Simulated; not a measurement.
**CBrF2 (charge −1): single-point calculation**

The run: single-point calculation of CBrF2, charge −1. Method and program: RKS PBE0-D4/def2-TZVPPD.

The geometry comes from this level: PBE0-D4/def2-TZVPD.

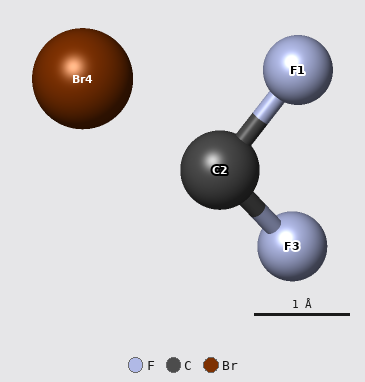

Fig. 1: The input geometry (ball-and-stick view, seen at a tilt; atoms are numbered from 1 in the order of the input).

### Summary

```tsv
quantity	value
outcome	converged
total energy	−76505.6235 eV
mean-field energy	−76505.5617 eV
dispersion energy	−0.0618 eV
SCF solution under orbital rotations	stable
HOMO	−1.44 eV
LUMO	3.69 eV
hardware	2 threads of AMD EPYC, 54 GiB of memory available, shared host
wall time	2.6 s (CPU time 4.4 s)
peak memory	0.4 GiB
```

### Input
```yaml
crystal:
  periodic: [false, false, false]
  atoms:
    - {symbol: F, position_ang: [1.241944, -1.375638, -0.492489]}
    - {symbol: C, position_ang: [0.359978, -0.671436, 0.250870]}
    - {symbol: F, position_ang: [-0.720429, -1.483223, 0.248028]}
    - {symbol: Br, position_ang: [-0.366685, 0.952617, -1.438648]}
basis:
  gaussian: {orbitals: "def2-TZVPPD.json"}
total_charge: -1
hamiltonian: {xc: pbe0, dispersion: d4}
output: {orbitals: {seedname: orbitals}}
```

Launched with:
```bash
dft run in.yaml --threads 2 --pin off --events-out ev --progress --plain --max-ram 4352MiB
```

### The program's output
```
Functional definition: PBE0
  name "PBE0"
  cite "Adamo & Barone, J. Chem. Phys. 110, 6158 (1999) doi:10.1063/1.478522"
  cite "Perdew, Burke & Ernzerhof, Phys. Rev. Lett. 77, 3865 (1996) doi:10.1103/PhysRevLett.77.3865"
  parent pbe
  parameter a = 0.25
  parameter kappa = 0.804
  parameter beta = 0.06672455060314922
  exchange = (1 - a)*pbe_x(kappa = kappa, mu = beta*pi^2/3) + a*exact_x
  correlation = pbe_c(beta = beta)
1040 factors; their error is unknown
mean field evaluation 1: about -76503.0781 eV, gradient 3.1e1 eV
mean field evaluation 2: about -76498.9541 eV, gradient 5.1e1 eV
mean field evaluation 4: about -76505.2037 eV, gradient 3.4e0 eV
mean field evaluation 8: about -76505.5616 eV, gradient 4.5e-1 eV
mean field evaluation 16: about -76505.5617 eV, gradient 3.6e-5 eV
mean field -76505.56169908 eV, -2811.5275351089 hartree, gradient 3.6e-5 eV, S^2 0.000000; 0 other end points of the search recorded, 0 dependent functions left out
reference -76505.56173778 eV, -2811.5275365310 hartree; 30, 30 occupied and 144, 144 virtual orbitals, 1040 factors
Total energy: -76505.62354243 eV, -2811.5298078103 hartree
```

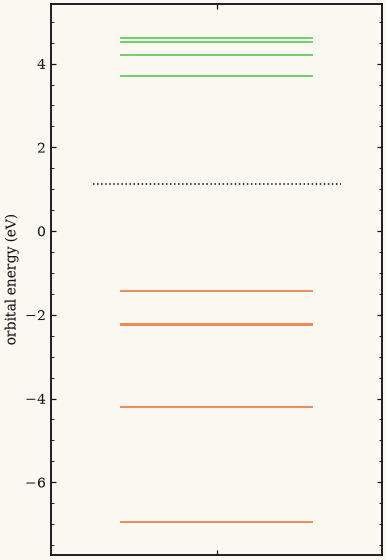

Fig. 2: Orbital energies near the frontier; the dotted line parts filled from empty levels, and levels within 0.02 eV of each other stand side by side. Highest filled −1.44 eV, lowest empty 3.69 eV, 5.13 eV apart.
